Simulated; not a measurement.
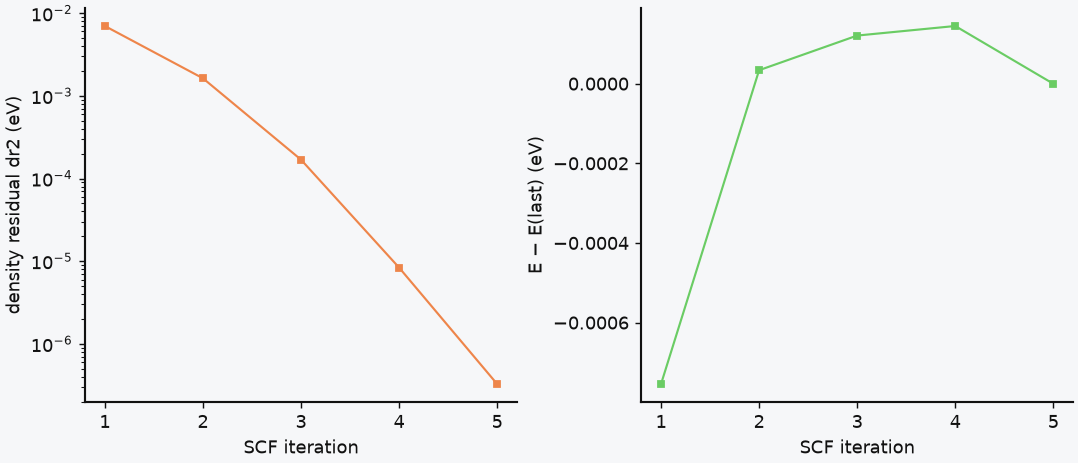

The plot shows the SCF iterations of a calculation: density residual dr2, Harris–Foulkes energy less its last value. The starting density is a sum of atomic densities corrected by a trained network.

Program: an electronic-structure code.

```
crystal:
  lattice:
    - [1.966635361, -6.0747359956, 0.0]
    - [1.966635361, 6.0747359956, 0.0]
    - [0.0, 0.0, 4.0077470594]
  atoms:
    - { symbol: Ti, position: [0.6560194571, 0.3439805429, 0.0] }
    - { symbol: Ti, position: [0.3439805429, 0.6560194571, 0.0] }
    - { symbol: Al, position: [0.0, 0.0, 0.0] }
    - { symbol: Al, position: [0.8270919801, 0.1729080199, 0.5] }
    - { symbol: Al, position: [0.1729080199, 0.8270919801, 0.5] }
    - { symbol: Al, position: [0.5, 0.5, 0.5] }
basis:
  ecutwfc: 420
kpoints:
  mp_grid: { grid: [14, 14, 14] }
hamiltonian:
  xc: pbe
scf:
  occupations: { method: gaussian, width: 0.15 }
output:
  forces: true
  stress: true
  eigenvalues: true
  write_density: true
  write_potential: true
  elf: true
  volumetric_format: npy
```

Command:
```bash
dft run input.yaml --threads 1 --pin off --max-ram 2560MiB --backend cpu --events-out ev --progress --plain --runs-dir out
```

Did the calculation converge?

Answer. It was still iterating, at step 5, when the time limit ended it. The residual is still falling at the last step (down to 3 × 10⁻⁷).

What is the residual at the start and at the end?

Answer. It starts near 7 × 10⁻³ and ends near 3 × 10⁻⁷ eV.

Cost: the PBE single point behind this (6 atoms in its input) was stopped at its time limit after 25 s of wall time on one thread of AMD EPYC 7R43 (Zen 3), with a peak memory of 0.98 GiB. The host was shared, so the time is rough. The program was a development build.
